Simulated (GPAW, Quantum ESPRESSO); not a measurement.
The S K edge of atom 2 in NaYS2 (R-3m), with 3 Y at 2.74 Å and 3 Na at 2.91 Å (distorted octahedral, site symmetry 3m), was computed in 2 ways: full core hole (charged cell) and no core hole. Program and functional: GPAW, LDA, Gaussian full width 0.9 eV up to 4 eV, rising linearly to 3.5 eV at 25 eV; cells of 4 and 12 atoms (the run without a hole in the smaller).

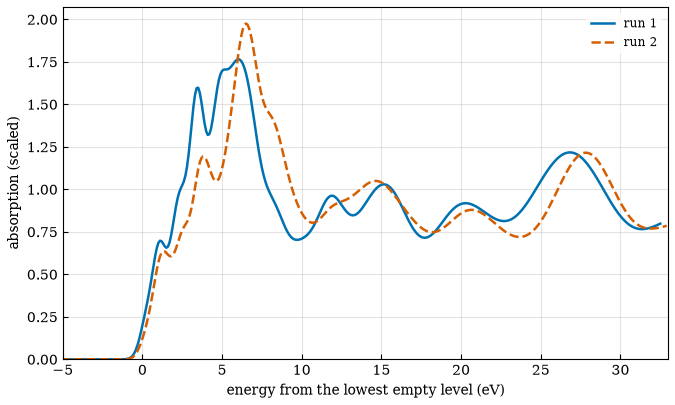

Each run is counted from its own lowest empty level or Fermi level and scaled to a mean of 1 over its first 20 eV.

**Question.** Which run is which?

Run 1: full core hole (charged cell) (area from −2 to 6 eV 6.9, main maxima 1.1 eV (0.70), 3.5 eV (1.60), 6.0 eV (1.77), 11.9 eV (0.96) and 15.2 eV (1.03)). Run 2: no core hole (area from −2 to 6 eV 5.3, main maxima 3.8 eV (1.19), 6.5 eV (1.98), 14.6 eV (1.05) and 20.7 eV (0.88)). With each curve scaled to its own mean, the area from −2 to 6 eV with the hole is 6.9 against 5.3, and the centre of weight from −1 to 20 eV moves by -0.4 eV: the hole pulls the absorber's empty states down.

What the underlying runs cost (GPAW, LDA, NaYS2, cutoff 500 eV), all on 4 MPI ranks of Arm Neoverse V1, shared host:

| run | atoms | k-mesh | spectrum's k-mesh | empty bands | core hole | wall time |
| --- | --- | --- | --- | --- | --- | --- |
| SCF | 4 | 7×7×7 | – | – | – | 73 s |
| core-level spectrum | 4 | 7×7×7 | 5×5×5 | 62 | – | 2.1 min |
| core-level spectrum | 12 | 3×3×2 | 3×3×3 | 178 | FCH | 3.4 min |

[Hosts, paths, dates, database ids (printed as entryN), source tags and the programs' standing remarks are cut or masked in the printed files.]

[Lists of maxima count a maximum above −3 eV only where it reaches 4 % of the highest in the window and stands out from its surroundings by 2 % of it (1.5 % where it reaches 55 %); shoulders and weaker maxima are passed over, and of the rest the first, up to two pre-edge ones and the few strongest are named.]

[This study's Quantum ESPRESSO runs used version 7.5.]
